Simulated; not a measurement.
# Preparing BiBrO (P4/nmm) as a host crystal, part 3 of 3

Aim: the runs on the perfect crystal BiBrO (P4/nmm) that a defect calculation needs first.

Plane-wave PAW DFT, LDA; relaxation of the host's cell and atoms (the session's first sound run).

So far: Set-up; Host cell relaxation; Primitive cell on a dense mesh; Self-consistent run; Defect free supercell relaxed from its symmetric sites.

**6. Defect free supercell relaxed from displaced atoms**

This step: plane-wave PAW DFT, LDA; relaxation of the defect-free supercell from random displacements, a test of the host's stability.

File pristine.rattled/input.yaml:

```yaml
crystal:
  lattice:
    - [7.7648960462, 7.7648960462, 0.0]
    - [-7.7648960462, 7.7648960462, 0.0]
    - [0.0, 0.0, 7.894239163]
  atoms:
    - { symbol: Bi, position: [0.125, 0.125, 0.8425634411] }
    - { symbol: Bi, position: [0.375, 0.375, 0.8425634411] }
    - { symbol: Bi, position: [0.125, 0.375, 0.1574365589] }
    - { symbol: Bi, position: [0.375, 0.125, 0.1574365589] }
    - { symbol: Br, position: [0.125, 0.375, 0.6519143899] }
    - { symbol: Br, position: [0.375, 0.125, 0.6519143899] }
    - { symbol: Br, position: [0.125, 0.125, 0.3480856101] }
    - { symbol: Br, position: [0.375, 0.375, 0.3480856101] }
    - { symbol: O, position: [0.0, 0.0, 0.0] }
    - { symbol: O, position: [0.25, 0.25, 0.0] }
    - { symbol: O, position: [0.0, 0.25, 0.0] }
    - { symbol: O, position: [0.25, 0.0, 0.0] }
    - { symbol: Bi, position: [0.125, 0.625, 0.8425634411] }
    - { symbol: Bi, position: [0.375, 0.875, 0.8425634411] }
    - { symbol: Bi, position: [0.125, 0.875, 0.1574365589] }
    - { symbol: Bi, position: [0.375, 0.625, 0.1574365589] }
    - { symbol: Br, position: [0.125, 0.875, 0.6519143899] }
    - { symbol: Br, position: [0.375, 0.625, 0.6519143899] }
    - { symbol: Br, position: [0.125, 0.625, 0.3480856101] }
    - { symbol: Br, position: [0.375, 0.875, 0.3480856101] }
    - { symbol: O, position: [0.0, 0.5, 0.0] }
    - { symbol: O, position: [0.25, 0.75, 0.0] }
    - { symbol: O, position: [0.0, 0.75, 0.0] }
    - { symbol: O, position: [0.25, 0.5, 0.0] }
    - { symbol: Bi, position: [0.625, 0.125, 0.8425634411] }
    - { symbol: Bi, position: [0.875, 0.375, 0.8425634411] }
    - { symbol: Bi, position: [0.625, 0.375, 0.1574365589] }
    - { symbol: Bi, position: [0.875, 0.125, 0.1574365589] }
    - { symbol: Br, position: [0.625, 0.375, 0.6519143899] }
    - { symbol: Br, position: [0.875, 0.125, 0.6519143899] }
    - { symbol: Br, position: [0.625, 0.125, 0.3480856101] }
    - { symbol: Br, position: [0.875, 0.375, 0.3480856101] }
    - { symbol: O, position: [0.5, 0.0, 0.0] }
    - { symbol: O, position: [0.75, 0.25, 0.0] }
    - { symbol: O, position: [0.5, 0.25, 0.0] }
    - { symbol: O, position: [0.75, 0.0, 0.0] }
    - { symbol: Bi, position: [0.625, 0.625, 0.8425634411] }
    - { symbol: Bi, position: [0.875, 0.875, 0.8425634411] }
    - { symbol: Bi, position: [0.625, 0.875, 0.1574365589] }
    - { symbol: Bi, position: [0.875, 0.625, 0.1574365589] }
    - { symbol: Br, position: [0.625, 0.875, 0.6519143899] }
    - { symbol: Br, position: [0.875, 0.625, 0.6519143899] }
    - { symbol: Br, position: [0.625, 0.625, 0.3480856101] }
    - { symbol: Br, position: [0.875, 0.875, 0.3480856101] }
    - { symbol: O, position: [0.5, 0.5, 0.0] }
    - { symbol: O, position: [0.75, 0.75, 0.0] }
    - { symbol: O, position: [0.5, 0.75, 0.0] }
    - { symbol: O, position: [0.75, 0.5, 0.0] }
basis:
  ecutwfc: 420
  xc_grid: 2
hamiltonian:
  xc: lda
kpoints:
  mp_grid: { grid: [1, 1, 1] }
scf:
  occupations: { method: fermi_dirac, width: 0.01 }
  max_iter: 80
output:
  forces: true
relax:
  f_tol: 0.01
  max_steps: 120
  random_displacement: { amplitude: 0.08, seed: 57 }
checkpoint:
  write: "../pristine.rattled.run"
  compress: false
  write_wavefunctions: false
  write_every: 100000
```

Command:

```
dft run input.yaml --threads 4 --pin off --max-ram 7536MiB --backend cpu --events-out ev --progress --plain --runs-dir out
```

Numbers of over 12 decimals in the logs are rounded to 6 here.

Log:

```text
[...]
Crystal: 48 atoms, lattice volume = 951.944 Å³
Basis set: ecut = 420 eV, 18555 PW (Γ), exchange–correlation on 150×150×108 points (8 copies of the dense FFT grid, shifted against one another)
Bands: 272, of which v1, the nominal top of the filled ones, is band 224 counted from 1 (223 counted from 0)
Symmetry: 1 space group operations
k-points: 1
[...]
SCF iter   1: F=—  HF=-245372.780332 eV  |F-HF|=—  |Δ(HF+E_count)|=         —  Δρ=8.94e-3  dr2=6.14e-1  ethr=1.77e-3  ⟨swp⟩=7.0  Hψ=1088  notcnv=0
[...]
SCF iter   6: F=-245372.637874 eV  HF=-245372.637874 eV  |F-HF|=5.66e-7  |Δ(HF+E_count)|=   6.12e-6  Δρ=1.13e-5  dr2=9.58e-7  ethr=5.58e-10  ⟨swp⟩=6.0  Hψ=1061  notcnv=0
SCF 1 converged in 6 iterations: F = -245372.637874 eV  dr2 = 9.58e-7
[...]
relax step   1: F+E_penalty+E_count = -245372.63787372 eV  Δ(F+E_penalty+E_count) = +0.000e0 eV  max|allowed force component| = 1.422e0 eV/Å  Δτ_max = 0.0000 Å  (6 SCF iters, dr2 threshold 2.50e-6 eV, accepted)
[...]
relax step   2: F+E_penalty+E_count = -245373.07131319 eV  Δ(F+E_penalty+E_count) = -4.334e-1 eV  max|allowed force component| = 1.242e0 eV/Å  Δτ_max = 0.1942 Å  (6 SCF iters, dr2 threshold 1.00e-4 eV, accepted)
relax step   3: F+E_penalty+E_count = -245373.79311332 eV  Δ(F+E_penalty+E_count) = -7.218e-1 eV  max|allowed force component| = 2.040e-2 eV/Å  Δτ_max = 0.1282 Å  (6 SCF iters, dr2 threshold 9.65e-5 eV, accepted)
relax step   4: F+E_penalty+E_count = -245373.79311351 eV  Δ(F+E_penalty+E_count) = -1.913e-7 eV  max|allowed force component| = 2.050e-2 eV/Å  Δτ_max = 0.0000 Å  (6 SCF iters, accepted)
SCF iter   1: F=—  HF=-245373.794189 eV  |F-HF|=—  |Δ(HF+E_count)|=         —  Δρ=2.04e-4  dr2=1.95e-4  ethr=7.02e-7  ⟨swp⟩=3.0  Hψ=577  notcnv=0  defer=40
[...]
SCF iter   6: F=-245373.793597 eV  HF=-245373.793597 eV  |F-HF|=2.04e-10  |Δ(HF+E_count)|=  3.49e-10  Δρ=1.97e-7  dr2=4.64e-10  ethr=1.62e-12  ⟨swp⟩=2.0  Hψ=841  notcnv=0
SCF 5 converged in 6 iterations: F = -245373.793597 eV  dr2 = 4.64e-10
relax step   5: F+E_penalty+E_count = -245373.79359736 eV  Δ(F+E_penalty+E_count) = -4.839e-4 eV  max|allowed force component| = 7.873e-4 eV/Å  Δτ_max = 0.0049 Å  (6 SCF iters, accepted)
SCF converged after 6 iterations
Free energy (F): -245373.793597 eV
[...]
Internal energy: -245373.793597 eV  (E = F + TS)
E sigma→0 (E₀):  -245373.793597 eV
Fermi energy:    9.041449 eV
[...]
--- Forces (eV/Å), atoms counted from 1 ---
  atom   1  Bi     0.00019351     0.00029262     0.00071342
  atom   2  Bi     0.00024137    -0.00019129     0.00051672
  atom   3  Bi     0.00001986     0.00007172    -0.00060484
  atom   4  Bi     0.00026315    -0.00012054    -0.00070524
  atom   5  Br    -0.00009560    -0.00006211    -0.00023659
  atom   6  Br    -0.00036286     0.00018661    -0.00024097
  atom   7  Br     0.00005112     0.00003641     0.00032127
  atom   8  Br    -0.00047525     0.00008722     0.00021706
  atom   9  O      0.00016364    -0.00045058     0.00011615
  atom  10  O     -0.00015930    -0.00004713     0.00008480
  atom  11  O      0.00021534    -0.00032750    -0.00005093
  atom  12  O     -0.00000693     0.00003710     0.00025706
  atom  13  Bi     0.00012637    -0.00013310     0.00040728
  atom  14  Bi     0.00015299    -0.00027866     0.00038343
  atom  15  Bi    -0.00013725     0.00000536    -0.00057664
  atom  16  Bi    -0.00003978    -0.00003593    -0.00065619
  atom  17  Br    -0.00013737     0.00024067    -0.00033927
  atom  18  Br    -0.00021019     0.00018455    -0.00022958
  atom  19  Br     0.00003664     0.00012394     0.00069604
  atom  20  Br    -0.00043136     0.00017069     0.00029628
  atom  21  O      0.00017476     0.00015398     0.00000835
  atom  22  O     -0.00003031     0.00042243     0.00014907
  atom  23  O      0.00010658    -0.00007370     0.00046255
  atom  24  O     -0.00010137     0.00018921    -0.00009177
  atom  25  Bi     0.00002880    -0.00032212     0.00034319
  atom  26  Bi     0.00010377     0.00007624     0.00078742
  atom  27  Bi     0.00006531     0.00003378    -0.00072780
  atom  28  Bi    -0.00012387     0.00031774    -0.00060926
  atom  29  Br    -0.00004907    -0.00006311    -0.00064969
  atom  30  Br     0.00038914    -0.00021004    -0.00054247
  atom  31  Br    -0.00011414    -0.00024304     0.00031495
  atom  32  Br    -0.00006890    -0.00033017    -0.00003109
  atom  33  O     -0.00007310     0.00044775     0.00023661
  atom  34  O      0.00021036     0.00000580     0.00005628
  atom  35  O     -0.00028424     0.00015689    -0.00043088
  atom  36  O      0.00001285    -0.00027424    -0.00005838
  atom  37  Bi    -0.00011716    -0.00000131     0.00068179
  atom  38  Bi     0.00005079     0.00013038     0.00045535
  atom  39  Bi    -0.00002328     0.00006656    -0.00074133
  atom  40  Bi    -0.00019765     0.00032783    -0.00050148
  atom  41  Br    -0.00003383     0.00007068    -0.00031469
  atom  42  Br     0.00029584    -0.00023674    -0.00018190
  atom  43  Br     0.00001262    -0.00020131     0.00032662
  atom  44  Br     0.00024733    -0.00016652     0.00054493
  atom  45  O     -0.00026121     0.00019816     0.00000417
  atom  46  O      0.00021219    -0.00024035     0.00027896
  atom  47  O     -0.00008945     0.00003450    -0.00005188
  atom  48  O      0.00024469    -0.00006245    -0.00007894
  max |Σ_I F_I| component: 7.93e-6 eV/Å
--- Relaxed structure (5 steps of the walk, 5 accepted, 0 SCFs on fresh bases) ---
  F+E_penalty+E_count = -245373.79359736 eV   max|allowed force component| = 7.873e-4 eV/Å
  atoms:
    - { symbol: Bi, position: [0.125489, 0.124785, 0.844676] }
    - { symbol: Bi, position: [0.375493, 0.374781, 0.844693] }
    - { symbol: Bi, position: [0.125489, 0.374781, 0.157920] }
    - { symbol: Bi, position: [0.375488, 0.124780, 0.157927] }
    - { symbol: Br, position: [0.125505, 0.374782, 0.649900] }
    - { symbol: Br, position: [0.375503, 0.124753, 0.649903] }
    - { symbol: Br, position: [0.125494, 0.124779, 0.352705] }
    - { symbol: Br, position: [0.375508, 0.374752, 0.352707] }
    - { symbol: O, position: [0.000496, -0.000201, 0.001300] }
    - { symbol: O, position: [0.250496, 0.249769, 0.001308] }
    - { symbol: O, position: [0.000497, 0.249799, 0.001292] }
    - { symbol: O, position: [0.250493, -0.000227, 0.001289] }
    - { symbol: Bi, position: [0.125494, 0.624785, 0.844681] }
    - { symbol: Bi, position: [0.375496, 0.874784, 0.844684] }
    - { symbol: Bi, position: [0.125494, 0.874782, 0.157909] }
    - { symbol: Bi, position: [0.375494, 0.624777, 0.157922] }
    - { symbol: Br, position: [0.125490, 0.874771, 0.649902] }
    - { symbol: Br, position: [0.375494, 0.624752, 0.649902] }
    - { symbol: Br, position: [0.125490, 0.624780, 0.352677] }
    - { symbol: Br, position: [0.375497, 0.874749, 0.352700] }
    - { symbol: O, position: [0.000490, 0.499792, 0.001307] }
    - { symbol: O, position: [0.250491, 0.749768, 0.001302] }
    - { symbol: O, position: [0.000490, 0.749795, 0.001281] }
    - { symbol: O, position: [0.250494, 0.499769, 0.001299] }
    - { symbol: Bi, position: [0.625494, 0.124789, 0.844700] }
    - { symbol: Bi, position: [0.875491, 0.374791, 0.844679] }
    - { symbol: Bi, position: [0.625494, 0.374785, 0.157934] }
    - { symbol: Bi, position: [0.875494, 0.124787, 0.157923] }
    - { symbol: Br, position: [0.625499, 0.374784, 0.649922] }
    - { symbol: Br, position: [0.875490, 0.124815, 0.649916] }
    - { symbol: Br, position: [0.625507, 0.124786, 0.352700] }
    - { symbol: Br, position: [0.875508, 0.374808, 0.352719] }
    - { symbol: O, position: [0.500490, -0.000231, 0.001299] }
    - { symbol: O, position: [0.750496, 0.249800, 0.001303] }
    - { symbol: O, position: [0.500496, 0.249770, 0.001331] }
    - { symbol: O, position: [0.750495, -0.000202, 0.001315] }
    - { symbol: Bi, position: [0.625492, 0.624784, 0.844681] }
    - { symbol: Bi, position: [0.875489, 0.874790, 0.844681] }
    - { symbol: Bi, position: [0.625492, 0.874781, 0.157925] }
    - { symbol: Bi, position: [0.875491, 0.624784, 0.157913] }
    - { symbol: Br, position: [0.625493, 0.874784, 0.649905] }
    - { symbol: Br, position: [0.875492, 0.624814, 0.649896] }
    - { symbol: Br, position: [0.625499, 0.624790, 0.352704] }
    - { symbol: Br, position: [0.875493, 0.874812, 0.352684] }
    - { symbol: O, position: [0.500496, 0.499769, 0.001303] }
    - { symbol: O, position: [0.750491, 0.749798, 0.001289] }
    - { symbol: O, position: [0.500492, 0.749771, 0.001310] }
    - { symbol: O, position: [0.750492, 0.499797, 0.001308] }
```

Run time: 10 s. Hardware: 4 threads of Intel Xeon 6975P-C (Granite Rapids), shared host; peak memory 1.2 GiB; 38 s of CPU time.

Step by step:

| step | energy less that of the first step (eV) | largest force component (eV/Å) |
| --- | --- | --- |
| 1 | 0.0000 | 1.4217 |
| 2 | -0.4334 | 1.2424 |
| 3 | -1.1552 | 0.0204 |
| 4 | -1.1552 | 0.0205 |
| 5 | -1.1557 | 0.0008 |

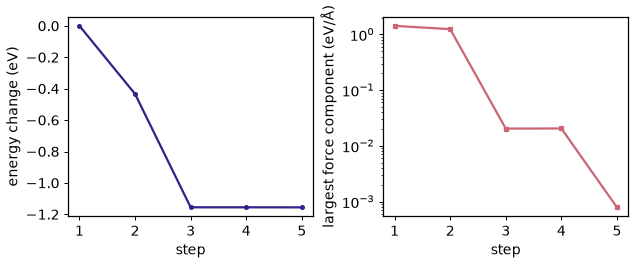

Energy and largest force along the relaxation.

The atoms that moved most (Å, from the sites as typed, ahead of the random displacement, the mean shift of all atoms taken out):

| atom | dx | dy | dz | length |
| --- | --- | --- | --- | --- |
| Br32 | 0.000 | 0.000 | 0.026 | 0.026 |
| Br42 | 0.000 | 0.000 | -0.026 | 0.026 |
| Br8 | 0.000 | 0.000 | 0.026 | 0.026 |
| Br5 | 0.000 | 0.000 | -0.026 | 0.026 |
| Br7 | 0.000 | 0.000 | 0.026 | 0.026 |
| Br17 | 0.000 | 0.000 | -0.026 | 0.026 |
| Br43 | 0.000 | 0.000 | 0.026 | 0.026 |
| Br18 | 0.000 | 0.000 | -0.026 | 0.026 |

The relaxation ends 24 meV an atom lower than the displaced start, with a largest force component of 7.9e-4 eV/Å.

**7. Results**

| Item | Value |
| --- | --- |
| primitive cell vectors, lengths | 3.882, 3.882, 7.894 Å |
| supercell relaxed in its symmetry less the displaced and relaxed one | 0.000 eV |
| energy an atom at the zone centre alone less that on the dense mesh | 0.036 eV |

In words: Step 2: The cell shrank by 8.1 % in volume. Step 2: From the first step to the last the energy fell by 0.084 eV, across changes of basis, and the largest move was 0.11 Å (Br4 and 1 other atom alike). Step 6: The energy fell by 1.156 eV from the randomly displaced start; against the sites as typed, Br32 ends farthest off, by 0.03 Å, once the mean shift is taken out. The displaced cell ends within 0.01 eV of the symmetric one relaxed in its symmetry, so no lower structure shows in this supercell. All at zero temperature.

[Logs are printed without paths, hosts, clocks, repeated set-up lines and the standing remarks that a program may print on its own settings, such as how far it seeks lower states.]

[Hosts, paths, dates, database ids (printed as entryN), source tags and the programs' standing remarks are cut or masked in the printed files.]

[Runs of the host that timed out are not shown.]

[For some hosts the program warned that the k-mesh of the response run may be too coarse for force constants and the static dielectric constant; such warnings are not always shown.]

[The program warned that the k-mesh of a response run behind this text may be too coarse: force constants, and the static dielectric constant and all else formed from them, are not shown converged.]
